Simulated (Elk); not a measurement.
# Does EuGa4 carry moments in Elk?

Aim: find out whether EuGa4 carries moments when they start parallel, and what they gain.

Calculated with Elk 11.2.3 (patched build); PBE; all-electron APW+lo, Dirac cores, scalar-relativistic bands.

Experimental background.

“Weyl nodal ring states and Landau quantization with very large magnetoresistance in square-net magnet EuGa4” (2022, arxiv:2208.06407) reports for EuGa4, BaAl4-type tetragonal, by isothermal magnetisation (single crystal, spin-polarised phase, 2 K): moment (saturation moment per Eu, field along c above 7.4 T) 7 μB [field-induced spin-polarised phase above 7.4 T, not the zero-field antiferromagnetic …].

The database entry behind the starting cell differs from later determinations by our own check (about 0.5 % long), so it need not match the best structure at ambient conditions.

## Step 1: The structure

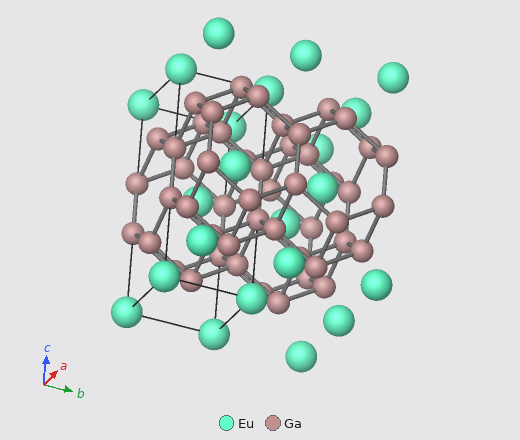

The cell as given, from a free direction (europium green, gallium pink). 2×2×1 cells are drawn. This picture shows the conventional cell, with its axes. Some periodic images of atoms are drawn too.

## Step 2: Start 1: ferro +

Parallel moments need no larger cell; this start tests for a ferromagnetic state only.

Moments are seeded by fields in the spheres (the last three columns under atoms), set against the wanted direction and reduced each loop.

elk.in

```
tasks
  0

xctype
  20

reducebf
  0.6

epsengy
  1e-05

maxscl
  100

rgkmax
  7.0

nempty
  8

swidth
  0.003

lmaxi
  3

spinpol
  .true.

sppath
  './'

avec
  -4.17629473542 4.17629473542 10.12893202799
  4.17629473542 -4.17629473542 10.12893202799
  4.17629473542 4.17629473542 -10.12893202799

atoms
  2
  'Eu.in'
  1
  0.0000000000 0.0000000000 0.0000000000   0.000000 0.000000 -0.750000
  'Ga.in'
  4
  0.7500000000 0.2500000000 0.5000000000   0.000000 0.000000 0.000000
  0.2500000000 0.7500000000 0.5000000000   0.000000 0.000000 0.000000
  0.3800000000 0.3800000000 0.0000000000   0.000000 0.000000 0.000000
  0.6200000000 0.6200000000 0.0000000000   0.000000 0.000000 0.000000

ngridk
  8 8 8
```

Launch:

```console
$ OMP_NUM_THREADS=4 elk
```

Numbers of over 12 decimals in the logs are rounded to 6 here.

Output:

```text
Warning(init1): few empty states an atom for a second variation :    8.000000000
 they are its basis, with spin, DFT+U, afieldc (12 by default), in Hartree-Fock and RDMFT; 30 and more for pressures
Warning(gndstate): core states of species 2 leak from the muffin-tin :   0.7563117929E-03

--- INFO.OUT ---
┌─────────────────────────┐
│ Elk code version 11.2.3 │
└─────────────────────────┘

All units are atomic (Hartree, Bohr, etc.)

┌─────────────────────────────────────────────────┐
│ Ground-state run starting from atomic densities │
└─────────────────────────────────────────────────┘

Lattice vectors :
  -4.176294735       4.176294735       10.12893203
   4.176294735      -4.176294735       10.12893203
   4.176294735       4.176294735      -10.12893203

Reciprocal lattice vectors :
 -0.1889762680E-16  0.7522439992      0.3101603056
  0.7522439992     -0.1889762680E-16  0.3101603056
  0.7522439992      0.7522439992      0.1037574145E-17

Unit cell volume      :    706.6525484
Brillouin zone volume :   0.3510214659

Muffin-tin inner radius fraction :   0.1000000000E-01

Nuclei treated as point charges

Species : 1 (Eu)
 parameters loaded from : Eu.in
 name : europium
 nuclear charge    :   -63.00000000
 electronic charge :    63.00000000
 atomic mass :    277013.4259
 muffin-tin radius :    2.800000000
 number of radial points in muffin-tin :   1393
 inner part over the whole radius :   0.9899008687E-02
 number on inner part of muffin-tin    :    997
 approximate nuclear radius :   0.9548609764E-04
 number of mesh points to nuclear radius :    510
 atomic positions (lattice), magnetic fields (Cartesian) :
  1 :   0.00000000  0.00000000  0.00000000    0.00000000  0.00000000 -0.75000000

Species : 2 (Ga)
 parameters loaded from : Ga.in
 name : gallium
 nuclear charge    :   -31.00000000
 electronic charge :    31.00000000
 atomic mass :    127097.2539
 muffin-tin radius :    2.400000000
 number of radial points in muffin-tin :    993
 inner part over the whole radius :   0.9952882137E-02
 number on inner part of muffin-tin    :    702
 approximate nuclear radius :   0.7562051033E-04
 number of mesh points to nuclear radius :    339
 atomic positions (lattice), magnetic fields (Cartesian) :
  1 :  -0.25000000  0.25000000  0.50000000    0.00000000  0.00000000  0.00000000
  2 :   0.25000000 -0.25000000  0.50000000    0.00000000  0.00000000  0.00000000
  3 :   0.38000000  0.38000000  0.00000000    0.00000000  0.00000000  0.00000000
  4 :  -0.38000000 -0.38000000  0.00000000    0.00000000  0.00000000  0.00000000

Total number of atoms per unit cell :    5
Total muffin-tin volume :    323.5756657
 ratio of muffin-tin to unit cell volume :   0.4578992412

Spin treatment :
 spin-polarised
 global magnetic field (Cartesian) :    0.000000000       0.000000000       0.000000000
 collinear magnetisation in z-direction

Number of Bravais lattice symmetries :   16
Number of crystal symmetries         :   16
Crystal has inversion symmetry
Real symmetric eigensolver will be used

k-point grid :      8     8     8
k-point offset :    0.000000000       0.000000000       0.000000000
k-point set is reduced with full crystal symmetry group
Total number of k-points :       59

Muffin-tin radius times maximum |G+k| :    7.000000000
 using average radius
Maximum |G+k| for APW functions       :    2.822580645
Maximum (1/2)|G+k|²                   :    3.983480749
Maximum |G| for potential and density :    12.00000000
Constant for pseudocharge density :    8
 order of it for each species :   15  15
 order of it for pair densities of each species (exact exchange by exxq0 0: 15) :   12   9
Radial integration step length :    1

G-vector grid sizes :     45    45    45
Number of G-vectors :    20623

Maximum angular momentum used for
 APW functions            :    8
 outer part of muffin-tin :    6
 inner part of muffin-tin :    3

Total nuclear charge    :   -187.0000000
Total core charge       :    118.0000000
Total valence charge    :    69.00000000
Total excess charge     :    0.000000000
Total electronic charge :    187.0000000

Effective Wigner radius, rₛ :   0.9662553344

Number of empty states         :     40
Total number of valence states :    150
Total number of core states    :    118

Third-order local-orbitals added for an l without core states : T
Total number of local-orbitals :    110

Exchange-correlation functional :     20     0     0
 Perdew-Burke-Ernzerhof, Phys. Rev. Lett. 77, 3865 (1996)
 gradient requirement :    1
 generalised gradient approximation (GGA)

Smearing type :    3
 Fermi-Dirac
Smearing width :   0.3000000000E-02
Effective electronic temperature (K) :    947.3250744

Mixing type :    3
 Broyden mixing, J. Phys. A: Math. Gen. 17, L317 (1984)

Kohn-Sham potential initialised from atomic data

┌──────────────────────────────┐
│ Self-consistent loop started │
└──────────────────────────────┘

┌─────────────────┐
│ Loop number : 1 │
└─────────────────┘

Energies :
 Fermi                       :     0.193561
 sum of occupied eigenvalues :     -11152.079857796
 electron kinetic            :      19680.222957613
 core electron kinetic       :      19009.708156995
 Coulomb                     :     -37764.092475597
 Coulomb potential           :     -30245.079658361
 nuclear-nuclear             :     -2048.4715929868
 electron-nuclear            :     -41231.220219266
 Hartree                     :      5515.5993366554
 Madelung                    :     -22641.552646417
 xc potential                :     -586.91648331960
 xc effective B-field        :    -0.213178
 external B-field            :      0.000000
 exchange                    :     -532.84102713748
 correlation                 :     -9.592448
 electron entropic           :    -0.12599725955781E-01
 total energy                :     -18626.315593127
 (external B-field energy excluded from total)

Density of states at Fermi energy :    469.3998888
 (states/Hartree/unit cell)

Estimated indirect band gap :   0.7642926605E-04
 from k-point 5 to k-point 34
Estimated direct band gap   :   0.2857369083E-03
 at k-point 34

Charges :
 core                        :    118.0000000
 valence                     :    69.00000000
 interstitial                :    8.545004509
 muffin-tins (core leakage)
  species : 1 (Eu)
   atom 1                    :    58.52110003     (  0.1927697389E-04)
  species : 2 (Ga)
   atom 1                    :    29.93239874     (  0.7854534422E-03)
   atom 2                    :    29.93239874     (  0.7854534422E-03)
   atom 3                    :    30.03454899     (  0.7893528414E-03)
   atom 4                    :    30.03454899     (  0.7893528414E-03)
 total in muffin-tins        :    178.4549955
[...]
atom 1                    :    4.063768711
  species : 2 (Ga)
   atom 1                    :  -0.5064387985E-02
   atom 2                    :  -0.5064387985E-02
   atom 3                    :  -0.7091650761E-02
   atom 4                    :  -0.7091650761E-02
 total in muffin-tins        :    4.039456634
 total moment                :    4.263846449

┌─────────────────┐
│ Loop number : 2 │
└─────────────────┘

Energies :
 Fermi                       :     0.179155
 sum of occupied eigenvalues :     -11153.143554888
 electron kinetic            :      19695.824506986
 core electron kinetic       :      19007.429945333
 Coulomb                     :     -37782.870775400
 Coulomb potential           :     -30214.749818655
 nuclear-nuclear             :     -2048.4715929868
 electron-nuclear            :     -41299.269738926
 Hartree                     :      5564.8705565123
 Madelung                    :     -22675.495866073
 xc potential                :     -633.82326104589
 xc effective B-field        :    -0.340107
 external B-field            :      0.000000
 exchange                    :     -534.24070399371
 correlation                 :     -9.600108
 electron entropic           :    -0.10780730350771E-01
 total energy                :     -18630.897860781
 (external B-field energy excluded from total)

Density of states at Fermi energy :    379.2554211
 (states/Hartree/unit cell)

Estimated indirect band gap :   0.2044749576E-03
 from k-point 51 to k-point 44
Estimated direct band gap   :   0.3028707087E-03
 at k-point 6

Charges :
 core                        :    118.0000000
 valence                     :    69.00000000
 interstitial                :    8.029870769
 muffin-tins (core leakage)
  species : 1 (Eu)
   atom 1                    :    59.49439582     (  0.1882626140E-04)
  species : 2 (Ga)
   atom 1                    :    29.81781437     (  0.7853212419E-03)
   atom 2                    :    29.81781437     (  0.7853212419E-03)
   atom 3                    :    29.92005234     (  0.7892579630E-03)
   atom 4                    :    29.92005234     (  0.7892579630E-03)
 total in muffin-tins        :    178.9701292
 total calculated charge     :    186.9966080
 total charge                :    187.0000000
 error                       :   0.3392025483E-02

Moments :
 interstitial                :   0.2499396325
 muffin-tins
  species : 1 (Eu)
   atom 1                    :    5.142400936
  species : 2 (Ga)
   atom 1                    :  -0.1037972386E-02
   atom 2                    :  -0.1037972386E-02
   atom 3                    :  -0.9347593293E-03
   atom 4                    :  -0.9347593293E-03
 total in muffin-tins        :    5.138455472
 total moment                :    5.388395105

RMS change in Kohn-Sham potential (target) :    2.442482891     (  0.1000000000E-05)
Absolute change in total energy (target)   :    4.582267654     (  0.1000000000E-04)

[... loops 3 to 22 left out ...]

┌──────────────────┐
│ Loop number : 23 │
└──────────────────┘

Energies :
 Fermi                       :     0.239806
 sum of occupied eigenvalues :     -11140.770197898
 electron kinetic            :      19731.010565459
 core electron kinetic       :      19009.208812200
 Coulomb                     :     -37813.584773381
 Coulomb potential           :     -30159.552016783
 nuclear-nuclear             :     -2048.4715929868
 electron-nuclear            :     -41415.976629806
 Hartree                     :      5650.8634494124
 Madelung                    :     -22733.808764989
 xc potential                :     -711.63443665261
 xc effective B-field        :    -0.594310
 external B-field            :      0.000000
 exchange                    :     -536.84675669364
 correlation                 :     -9.614251
 electron entropic           :    -0.15936988164545E-02
 total energy                :     -18629.036809625
 (external B-field energy excluded from total)

Density of states at Fermi energy :    49.88839530
 (states/Hartree/unit cell)

Estimated indirect band gap :   0.3093858415E-03
 from k-point 30 to k-point 53
Estimated direct band gap   :   0.7007938618E-03
 at k-point 53

Charges :
 core                        :    118.0000000
 valence                     :    69.00000000
 interstitial                :    7.083538210
 muffin-tins (core leakage)
  species : 1 (Eu)
   atom 1                    :    61.06172586     (  0.1795466865E-04)
  species : 2 (Ga)
   atom 1                    :    29.68427157     (  0.7528465923E-03)
   atom 2                    :    29.68427157     (  0.7528465923E-03)
   atom 3                    :    29.74309639     (  0.7563117932E-03)
   atom 4                    :    29.74309639     (  0.7563117932E-03)
 total in muffin-tins        :    179.9164618
 total calculated charge     :    186.9967542
 total charge                :    187.0000000
 error                       :   0.3245794928E-02

Moments :
 interstitial                :   0.1852073475
 muffin-tins
  species : 1 (Eu)
   atom 1                    :    6.829998791
  species : 2 (Ga)
   atom 1                    :  -0.1493154308E-01
   atom 2                    :  -0.1493154308E-01
   atom 3                    :  -0.2243940484E-01
   atom 4                    :  -0.2243940484E-01
 total in muffin-tins        :    6.755256895
 total moment                :    6.940464242

RMS change in Kohn-Sham potential (target) :   0.2435280589E-07 (  0.1000000000E-05)
Absolute change in total energy (target)   :   0.6747886800E-05 (  0.1000000000E-04)

Convergence targets achieved

┌──────────────────┐
│ Loop number : 24 │
└──────────────────┘

Energies :
 Fermi                       :     0.239806
 sum of occupied eigenvalues :     -11140.770198293
 electron kinetic            :      19731.010563696
 core electron kinetic       :      19009.208812389
 Coulomb                     :     -37813.584771636
 Coulomb potential           :     -30159.552020383
 nuclear-nuclear             :     -2048.4715929868
 electron-nuclear            :     -41415.976622798
 Hartree                     :      5650.8634441488
 Madelung                    :     -22733.808761444
 xc potential                :     -711.63443180150
 xc effective B-field        :    -0.594310
 external B-field            :      0.000000
 exchange                    :     -536.84675653447
 correlation                 :     -9.614251
 electron entropic           :    -0.15936995986169E-02
 total energy                :     -18629.036809486
 (external B-field energy excluded from total)

Density of states at Fermi energy :    49.88840633
 (states/Hartree/unit cell)

Estimated indirect band gap :   0.3093592388E-03
 from k-point 30 to k-point 53
Estimated direct band gap   :   0.7007717585E-03
 at k-point 53

Charges :
 core                        :    118.0000000
 valence                     :    69.00000000
 interstitial                :    7.083538310
 muffin-tins (core leakage)
  species : 1 (Eu)
   atom 1                    :    61.06172573     (  0.1795466580E-04)
  species : 2 (Ga)
   atom 1                    :    29.68427160     (  0.7528465910E-03)
   atom 2                    :    29.68427160     (  0.7528465910E-03)
   atom 3                    :    29.74309639     (  0.7563117929E-03)
   atom 4                    :    29.74309639     (  0.7563117929E-03)
 total in muffin-tins        :    179.9164617
 total calculated charge     :    186.9967542
 total charge                :    187.0000000
 error                       :   0.3245794912E-02

Moments :
 interstitial                :   0.1852072835
 muffin-tins
  species : 1 (Eu)
   atom 1                    :    6.829998484
  species : 2 (Ga)
   atom 1                    :  -0.1493136449E-01
   atom 2                    :  -0.1493136449E-01
   atom 3                    :  -0.2243955829E-01
   atom 4                    :  -0.2243955829E-01
 total in muffin-tins        :    6.755256638
 total moment                :    6.940463922

┌──────────────────────────────┐
│ Self-consistent loop stopped │
└──────────────────────────────┘

Warning : core states of species 2 leak from the muffin-tin :   0.7563117929E-03

Wrote STATE.OUT
```

The job ended after 7.7 min (4 threads of Arm Neoverse V1, shared host; peak memory 0.61 GiB; 30 min of CPU time).

Spin moment in the muffin-tin sphere by atom:

| atom | spin moment in the muffin-tin sphere (μB) |
| --- | --- |
| Eu1 | 6.83 |
| Ga2 | -0.01 |
| Ga3 | -0.01 |
| Ga4 | -0.02 |
| Ga5 | -0.02 |

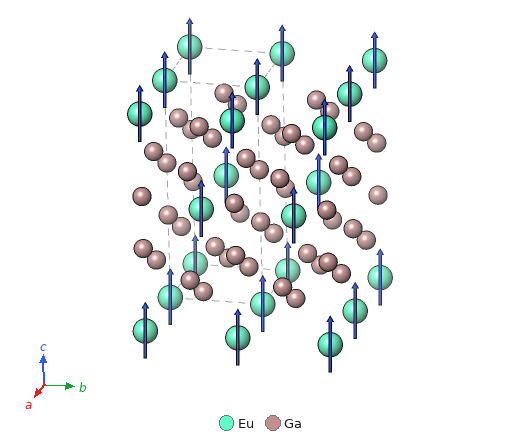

Spin moment in the muffin-tin sphere as arrows, the longest 6.83 μB. Up and down stand for the sign. Arrows give size and sign along the axis of quantisation, drawn up and down the page. 2×2×1 conventional cells are drawn. Some periodic images of atoms are drawn too.

Numbers from this step:

- density of states at the Fermi level: 1.833 states/eV/cell
- moment between the spheres: 0.1852 μB
- magnetization: 6.940 μB
- final state: ferromagnetic

After 24 cycles the largest moment stands at 6.83 μB.

(Continued in part 2 of 2.)

[Logs and program files are shortened in this print: banners, set-up blocks, solver, clock and traceback lines can be left out without a mark of their own.]

[Logs are printed without paths, hosts, clocks, repeated set-up lines and the standing remarks that a program may print on its own settings, such as how far it seeks lower states.]

[Hosts, paths, dates, database ids (printed as entryN), source tags and the programs' standing remarks are cut or masked in the printed files.]

[Where a cell is said to come from a database of computed structures, the database is the Materials Project.]
